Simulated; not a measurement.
# Single-point calculation of Li$_{2}$MnO$_{2}$

- system: Li$_{2}$MnO$_{2}$ (P1, 5 atoms in the cell)
- method: DFT PBE+U, scalar-relativistic, plane waves, PAW, Ueff = 3.9 eV on Mn d, spin-polarised

The structure derives from an entry of the Crystallography Open Database. Figures and captions count atoms from 1; the log counts them from 0 in places.

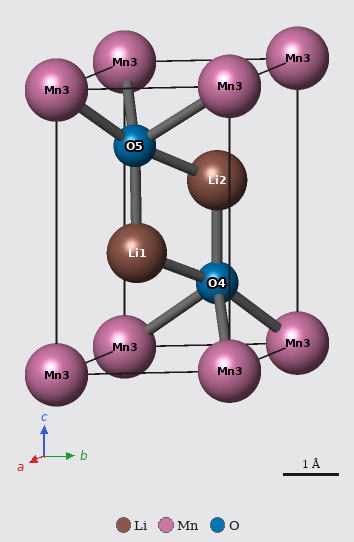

**Figure 1.** The structure as given in the input (ball-and-stick view of the cell of the calculation, seen slightly off an axis; atoms are numbered from 1 in the order of the input).

### The input
```yaml
crystal:
  lattice:
    - [3.195, 0.0, 0.0]
    - [-1.5975, 2.7669511651, 0.0]
    - [0.0, 0.0, 5.303]
  atoms:
    - { symbol: Li, position: [0.6666666667, 0.3333333333, 0.391] }
    - { symbol: Li, position: [0.3333333333, 0.6666666667, 0.609] }
    - { symbol: Mn, position: [0.0, 0.0, 0.0], spin: 4.3 }
    - { symbol: O, position: [0.3333333333, 0.6666666667, 0.249], spin: 0.08 }
    - { symbol: O, position: [0.6461200466, 0.3136988086, 0.7654517846], spin: 0.08 }
magnetization:
  spin_polarized: true
basis:
  ecutwfc: 420
  fft_grid_basis: typed
kpoints:
  mp_grid: { grid: [9, 9, 6] }
hamiltonian:
  xc: pbe
  hubbard: { sites: [{ species: Mn, l: d, u_eff: 3.9 }] }
  pseudopotentials: { kind: paw }
scf:
  occupations: { method: gaussian, width: 0.05 }
output:
  forces: true
  stress: true
  eigenvalues: true
  bader: true
  write_density: true
  volumetric_format: npy
  populations: true
```

Machine: 2 threads of Arm Neoverse N1, 98 GiB of memory available, shared host.

Command:
```bash
dft run input.yaml --threads 2 --pin off --max-ram 4096MiB --backend cpu --events-out ev --progress --plain --runs-dir out
```

### Output
```
Li: projections on atomic orbitals take those of the free atom 1s2 2s1, of charge +0.00 (hamiltonian.pseudopotentials.projection_atoms); the dataset's partial waves leave at most 8.9e-11 of an orbital's norm unspanned inside its sphere
Mn: projections on atomic orbitals take those of the free atom [Ne] 3s2 3p6 3d5 4s2, of charge +0.00 (hamiltonian.pseudopotentials.projection_atoms); the dataset's partial waves leave at most 9.0e-7 of an orbital's norm unspanned inside its sphere
O: projections on atomic orbitals take those of the free atom [He] 2s2 2p4, of charge +0.00 (hamiltonian.pseudopotentials.projection_atoms); the dataset's partial waves leave at most 1.9e-8 of an orbital's norm unspanned inside its sphere
Engine: dft, aarch64-unknown-linux-gnu
Pseudopotentials: kind: paw
Pseudopotential: Li, paw, valence charge 3, recommended cutoff 420 eV (normal), Li.paw
Pseudopotential: Mn, paw, valence charge 15, recommended cutoff 420 eV (normal), Mn.paw
Pseudopotential: O, paw, valence charge 6, recommended cutoff 420 eV (normal), O.paw
Functional definition: PBE
  parameter kappa = 0.804
  parameter beta = 0.06672455060314922
  exchange = pbe_x(kappa = kappa, mu = beta*pi^2/3)
  correlation = pbe_c(beta = beta)
Crystal: 5 atoms, lattice volume = 46.881 Å³
Basis set: ecut = 420 eV, 917 PW (Γ), exchange–correlation on 48×48×72 points (8 copies of the dense FFT grid, shifted against one another)
Bands: 24, of which v1, the nominal top of the filled ones, is band 17 counted from 1 (16 counted from 0)
Symmetry: 1 space group operations
Space group: P1 (ITA 1), of the structure as read, at distance tolerance 3.6e-5 Å
Magnetic group: BNS 1.1 (UNI 1), of the structure as read, at distance tolerance 3.6e-5 Å
k-points: 244 of 486 (time reversal used)
Non-local potential: Li, projectors of the file, l = 0: 3, l = 1: 2, l = 2: 1
Non-local potential: Mn, projectors of the file, l = 0: 3, l = 1: 2, l = 2: 3, l = 3: 1
Non-local potential: O, projectors of the file, l = 0: 2, l = 1: 2, l = 2: 1
PAW form: soft (Blöchl's): semilocal exchange-correlation on the pseudo side does not see the compensation charge
PAW one-centre angular grid: Li, 110 points (default); XC on 64 Gauss nodes
PAW one-centre angular grid: Mn, 590 points (default); XC on 64 Gauss nodes
PAW one-centre angular grid: O, 110 points (default); XC on 64 Gauss nodes
Initial density: superposition of atomic densities (chi_scale 0.1, normalization cell, long waves kept (reshape's long-wave potential 0.16 eV rms))
Starting moments: Σ|m| = 4.46 μB on 3 of 5 sites
Initial wavefunctions: pseudopotential atomic-orbital guess
Functional: x = pbe(κ = 0.804, μ = 0.2195149727645171), c = pbe(β = 0.06672455060314922)
SCF iter   1: F=—  HF=-5447.696439 eV  |F-HF|=—  |Δ(HF+E_count)|=         —  Δρ=1.15e-1 (↑1.15e-1 ↓8.15e-2)  dr2=1.35e1  dr2_m=4.04e-1  M=5.000 μB ∫|m|=5.000 μB  β_m=1.00  ethr=3.10e-3  ⟨swp⟩=4.7  Hψ=43585  notcnv=0
preconditioner: auto → Resta (q_TF=auto, 2.573 Å⁻¹)  ε∞=5.1  [insulator: Δε(μ)=0.315 eV  Ē_g=12.276 eV  σ=0.050 eV  W_gap=1.00  n_scr=22 (ndim 8)  ℏωp=24.9 eV  f_vac=0.000  D(μ)=0.00/eV (n_scr^D=0)  ε∞_Penn≈5.1]
spin=Collinear: Resta preconditioning applied to the charge; magnetization (m = ρ↑ − ρ↓) channel mixes plain (no charge-response kernel on spin).
SCF iter   2: F=—  HF=-5445.315019 eV  |F-HF|=—  |Δ(HF+E_count)|=    2.38e0  Δρ=5.23e-2 (↑5.23e-2 ↓2.19e-2)  dr2=1.27e0  dr2_m=3.63e-1  M=5.000 μB ∫|m|=5.000 μB  β_m=0.30  ethr=3.10e-3  ⟨swp⟩=2.9  Hψ=27957  notcnv=0  defer=1077
SCF iter   3: F=—  HF=-5445.193997 eV  |F-HF|=—  |Δ(HF+E_count)|=   1.21e-1  Δρ=2.82e-2 (↑2.82e-2 ↓1.86e-2)  dr2=3.93e-1  dr2_m=1.58e-1  M=5.000 μB ∫|m|=5.000 μB  β_m=0.30  ethr=3.10e-3  ⟨swp⟩=2.9  Hψ=20026  notcnv=0  defer=1077
SCF iter   4: F=—  HF=-5445.212373 eV  |F-HF|=—  |Δ(HF+E_count)|=   1.84e-2  Δρ=1.52e-2 (↑1.29e-2 ↓1.52e-2)  dr2=5.30e-2  dr2_m=6.54e-2  M=5.000 μB ∫|m|=5.000 μB  β_m=0.30  ethr=1.19e-3  ⟨swp⟩=2.7  Hψ=22845  notcnv=0  defer=1077
SCF iter   5: F=—  HF=-5445.278754 eV  |F-HF|=—  |Δ(HF+E_count)|=   6.64e-2  Δρ=1.03e-2 (↑1.03e-2 ↓1.00e-2)  dr2=2.87e-3  dr2_m=4.32e-2  M=5.000 μB ∫|m|=5.001 μB  β_m=0.30  ethr=1.61e-4  ⟨swp⟩=2.6  Hψ=23312  notcnv=0  defer=1071
Mixer restart at iter 5: flushing history
spin-set hold released at iteration 5 (site moments contracting): the magnetisation degrees of freedom join the quasi-Newton model from the next iteration; the mixer history was flushed
SCF iter   6: F=—  HF=-5445.297905 eV  |F-HF|=—  |Δ(HF+E_count)|=   1.92e-2  Δρ=7.70e-3 (↑6.65e-3 ↓7.70e-3)  dr2=2.34e-3  dr2_m=2.18e-2  M=5.000 μB ∫|m|=5.001 μB  β_m=0.62  ethr=8.68e-6  ⟨swp⟩=2.0  Hψ=19099  notcnv=0  defer=1071
SCF iter   7: F=—  HF=-5445.323086 eV  |F-HF|=—  |Δ(HF+E_count)|=   2.52e-2  Δρ=1.96e-3 (↑1.96e-3 ↓9.51e-4)  dr2=6.99e-4  dr2_m=6.91e-4  M=5.000 μB ∫|m|=5.001 μB  β_m=0.61  ethr=7.10e-6  ⟨swp⟩=2.1  Hψ=21097  notcnv=0  defer=1069
SCF iter   8: F=—  HF=-5445.323504 eV  |F-HF|=—  |Δ(HF+E_count)|=   4.17e-4  Δρ=5.94e-4 (↑3.61e-4 ↓5.94e-4)  dr2=1.34e-4  dr2_m=8.07e-5  M=5.000 μB ∫|m|=5.001 μB  β_m=0.77  ethr=2.12e-6  ⟨swp⟩=2.2  Hψ=19185  notcnv=0  defer=1062
SCF iter   9: F=—  HF=-5445.323629 eV  |F-HF|=—  |Δ(HF+E_count)|=   1.25e-4  Δρ=3.12e-4 (↑3.12e-4 ↓1.25e-4)  dr2=5.10e-5  dr2_m=6.81e-6  M=5.000 μB ∫|m|=5.001 μB  β_m=0.75  ethr=4.07e-7  ⟨swp⟩=2.0  Hψ=15256  notcnv=0  defer=1062
SCF iter  10: F=—  HF=-5445.323640 eV  |F-HF|=—  |Δ(HF+E_count)|=   1.09e-5  Δρ=3.34e-5 (↑2.76e-5 ↓3.34e-5)  dr2=2.24e-6  dr2_m=7.79e-8  M=5.000 μB ∫|m|=5.001 μB  β_m=0.88  ethr=1.55e-7  ⟨swp⟩=2.1  Hψ=16495  notcnv=0  defer=1062
SCF iter  11: F=—  HF=-5445.323642 eV  |F-HF|=—  |Δ(HF+E_count)|=   2.21e-6  Δρ=1.27e-5 (↑1.27e-5 ↓1.08e-5)  dr2=3.02e-7  dr2_m=4.32e-9  M=5.000 μB ∫|m|=5.001 μB  β_m=0.94  ethr=6.79e-9  ⟨swp⟩=2.1  Hψ=14522  notcnv=0  defer=1062
iter 12 met the thresholds in force, and the SCF goes on: an eigenvalue changes by 0.73 meV, over its tolerance of 0.50 meV (output.eigenvalues, Limitations)
SCF iter  12: F=-5445.323642 eV  HF=-5445.323642 eV  |F-HF|=3.80e-8  |Δ(HF+E_count)|=   2.89e-7  Δρ=6.72e-6 (↑6.72e-6 ↓6.09e-6)  dr2=5.72e-8  dr2_m=1.59e-9  M=5.000 μB ∫|m|=5.001 μB  β_m=0.85  ethr=3.03e-10  ⟨swp⟩=8.8  Hψ=52186  notcnv=0
SCF iter  13: F=-5445.323642 eV  HF=-5445.323642 eV  |F-HF|=8.10e-9  |Δ(HF+E_count)|=   2.86e-9  Δρ=3.37e-6 (↑3.37e-6 ↓3.02e-6)  dr2=1.28e-8  dr2_m=6.82e-10  M=5.000 μB ∫|m|=5.001 μB  ethr=1.73e-10  ⟨swp⟩=1.2  Hψ=29710  notcnv=0
SCF 1 converged in 13 iterations: F = -5445.323642 eV  dr2 = 1.28e-8
  greatest PAW one-centre occupation: 1.004 electrons in one spin orbital (limit 2), on the Mn atom at site 2 (counted from 0), in its partial waves of l = 1
```

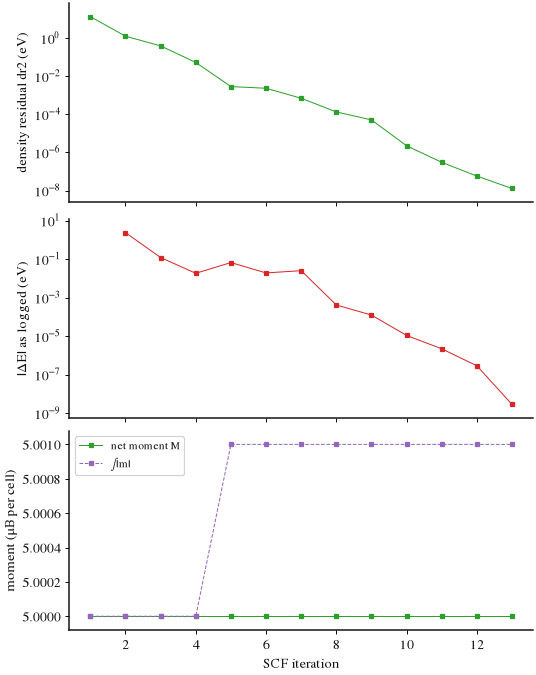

**Figure 2.** Convergence of the self-consistent field: density residual dr2, size of the energy change and magnetic moment against the SCF iteration. The residual falls at every step. The net moment stays at 5.0 μB per cell.

```
SCF converged after 13 iterations
an eigenvalue changed by more than its tolerance at an iteration that met the thresholds in force, so the SCF went on 1 time: the last check found none over its tolerance
Magnetization: 5.0000 μB (19.0000 up, 14.0000 down)
Absolute magnetization: 5.0006 μB (∫|ρ↑−ρ↓|, with the PAW one-centre terms)
Spin contamination: 0.0054 ħ² per cell (⟨S²⟩ above its minimum at these occupations)
Per-site moments (μB) at R_I (Å): [(0.0050902072918942295, 0.8195371072240247), (0.004651368763863635, 0.7874955), (4.221159310538657, 0.8984665261303626), (0.07976768854549923, 0.7874955), (0.0865725677016096, 0.8140699748209361)]
Free energy (F): -5445.323642 eV
Harris-Foulkes:  -5445.323642 eV  (|F-HF|=8.10e-9)
Internal energy: -5445.323642 eV  (E = F + TS)
E sigma→0 (E₀):  -5445.323642 eV
Fermi energy:    9.081533 eV
--- Per-component energies (eV) ---
  E_band       = -473.347901
  E_kinetic    = 695.996212
  E_local      = -3312.081738  (includes V_loc(G=0)·N_el)
  E_nonlocal   = 285.317184
  E_hartree    = 1317.279516
  E_xc         = -282.032634
  E_vxc        = -360.483281  (∫ρ·V_xc dr)
  E_hubbard    = 0.525075  (on-site DFT+U / exact-exchange correction)
  E_vhub       = -9.209428  (the Hubbard potential's part of the band-sum identity)
  E_paw        = -1666.458081  (= ΣΔE_a)
  E_vpaw       = -407.448500  (= ΣTr[D̂ρ^β])
  E_aug_tail   = 0.004944  (compensation charges beyond the density's cutoff)
  E_ewald      = -2483.874120
  E_smearing   = -0.000000  (= −TS)
  E_closure    = 0.000000  (closes the sum)
  Σ components = -5445.323642   (vs F -5445.323642, Δ=0.00e0)
--- Forces (eV/Å), atoms counted from 1 ---
  atom   1  Li    -0.01976810    -0.03104429    -0.81124073
  atom   2  Li    -0.03984405    -0.08785393     0.97736096
  atom   3  Mn    -0.07001854    -0.08368877     0.22108189
  atom   4  O     -0.01161538    -0.02335369     0.55290649
  atom   5  O      0.14124377     0.22593685    -0.94015433
  max |Σ_I F_I| component: 4.57e-5 eV/Å
--- Stress (GPa, compression-positive) ---
        3.843761      -0.013854      -0.090488
       -0.013855       4.036744       0.019487
       -0.090488       0.019475       0.985042
  P = ⅓ Tr σ = 2.9552 GPa (29.552 kbar)
--- Band table (eV; the first three rows and the last of 488) ---
  k-point 0 ↑: bands = ["-72.4895", "-41.2605", "-41.2394", "-41.2200", "-36.6807", "-36.4073", "-9.7744", "-9.1888", "1.9126", "3.1192", "3.1498", "4.4628", "4.5003", "5.2018", "6.0788", "6.2694", "6.3019", "7.5494", "7.7145", "10.2500", "14.0396", "16.1585", "19.9423", "20.0729"]
  k-point 1 ↑: bands = ["-72.4894", "-41.2605", "-41.2394", "-41.2200", "-36.6804", "-36.4075", "-9.7661", "-9.2021", "2.0235", "3.1267", "3.1594", "4.4606", "4.4981", "5.1522", "5.8931", "6.2186", "6.2369", "7.6136", "7.7676", "10.5360", "13.7487", "16.1437", "19.8439", "19.8542"]
  k-point 2 ↑: bands = ["-72.4893", "-41.2606", "-41.2394", "-41.2200", "-36.6800", "-36.4078", "-9.7483", "-9.2299", "2.2843", "3.1420", "3.1791", "4.4565", "4.4937", "4.9344", "5.6420", "6.1216", "6.1272", "7.7290", "7.8668", "11.1879", "13.1126", "16.0377", "19.5727", "19.6915"]
  k-point 243 ↓: bands = ["-67.4540", "-36.5916", "-36.4652", "-36.3313", "-36.3172", "-36.3099", "-9.0672", "-8.8879", "3.4083", "4.2090", "4.4604", "5.1456", "5.5660", "5.6007", "11.7312", "12.7812", "13.1300", "13.3210", "13.4543", "14.5404", "15.1023", "18.2762", "18.6523", "19.4517"]
Occupation matrices written to [file]
--- Löwdin populations: 5 sites ---
  site symbol       q [e]    m [muB]
     0     Li      2.2985     0.0081
     1     Li      2.2969     0.0087
     2     Mn     13.7334     4.7308
     3      O      7.1998     0.1089
     4      O      7.1866     0.1207
  spilling = 0.008630 (of n_electrons = 33.000000)
--- Bader charges: 5 sites ---
  site symbol  charge [e]  shift [e]    m [muB]
     0     Li      0.8555     0.0009     0.0047
     1     Li      0.8556     0.0009     0.0050
     2     Mn      1.4222     0.0006     4.6381
     3      O     -1.5710     0.0006     0.1698
     4      O     -1.5623     0.0006     0.1824
  estimated error of the sums over rays = 3.8e-4 e
```

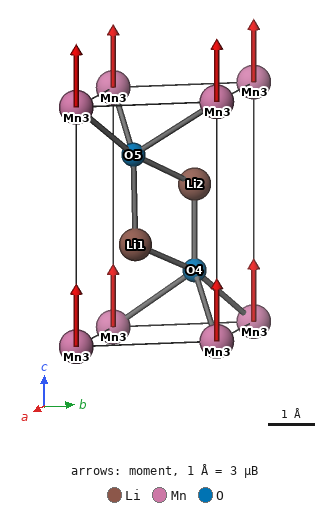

**Figure 3.** Magnetic moments of the sites as red arrows (ball-and-stick view of the cell of the calculation, seen slightly off an axis; atoms are numbered from 1 in the order of the input); small moments hardly show. The run is collinear, so the axis drawn is arbitrary. Site moments: Mn3 (4.22 μB); O5 (0.09 μB); O4 (0.08 μB). They are counted near the atoms and needn't add up to the moment of the cell.

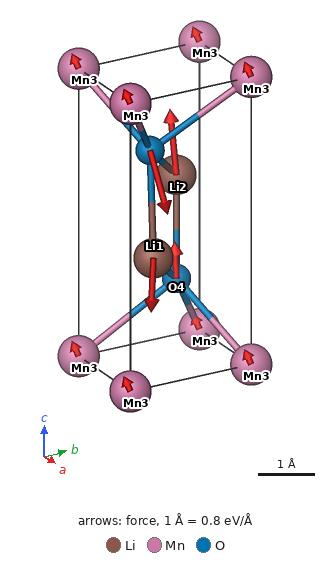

**Figure 4.** Forces on the atoms as red arrows (ball-and-stick view of the cell of the calculation, seen at an oblique angle; atoms are numbered from 1 in the order of the input). The largest act on Li2 (0.98 eV/Å); O5 (0.98 eV/Å); Li1 (0.81 eV/Å); O4 (0.55 eV/Å). The geometry is not a stationary point of this energy.

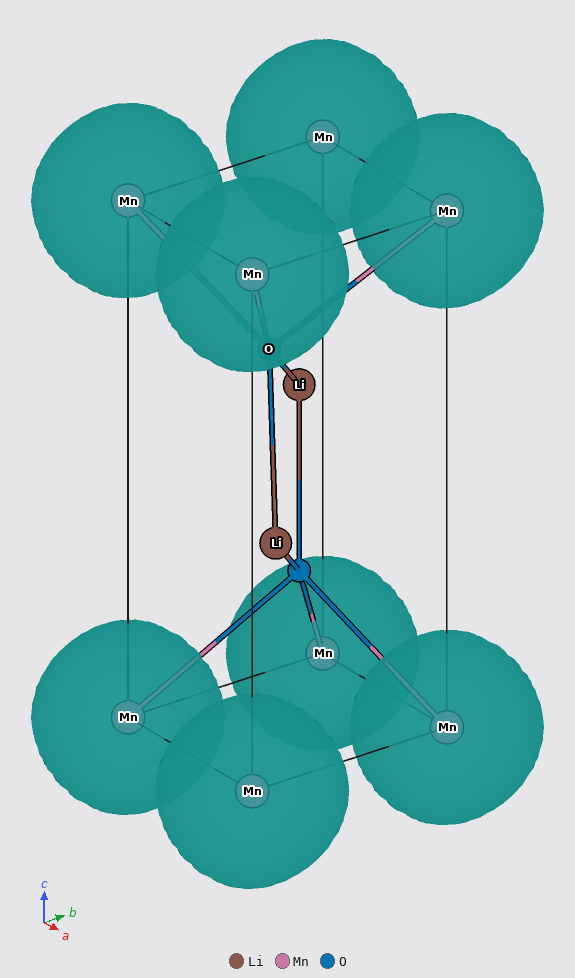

**Figure 5.** Isosurfaces of the magnetisation density (up minus down) at +0.2 (teal) and −0.2 e/Å³ (pink), seen slightly off an axis. Sticks mark near contacts. The outline is the cell set on symmetry axes. The cell of the calculation (5 atoms) carries 5.0 μB net. Only one sign reaches the isovalue. Core electrons are frozen (PAW), so the fields are smoothed inside the atomic spheres.

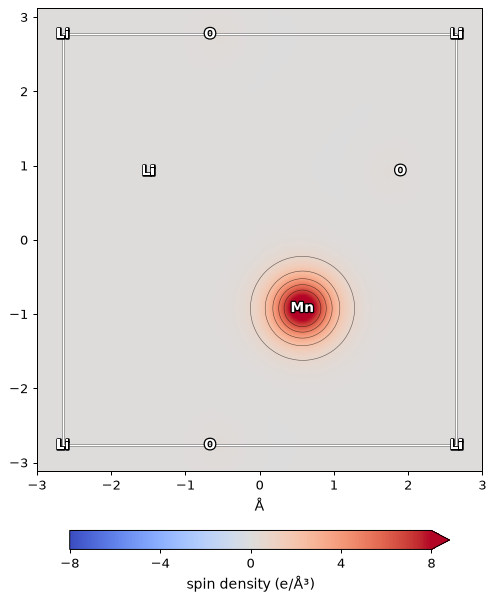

**Figure 6.** Spin density on the (110) plane of the conventional cell. The cell of the calculation (5 atoms) carries 5.0 μB net.

### Summary

| quantity | value |
| --- | --- |
| outcome | converged |
| space group (tolerance 0.01 Å) | P1 (1) |
| electrons treated | 33 |
| free energy | −5445.3236 eV |
| Fermi energy | 9.082 eV |
| gap on the k-point mesh | 2.34 eV |
| net moment of the cell | 5.00 μB |
| integrated absolute moment | 5.00 μB |
| pressure | 2.96 GPa |
| largest force (length of the vector) | 0.982 eV/Å |
| wall time | 2 min (CPU time 3.9 min) |
| peak memory | 0.89 GiB |
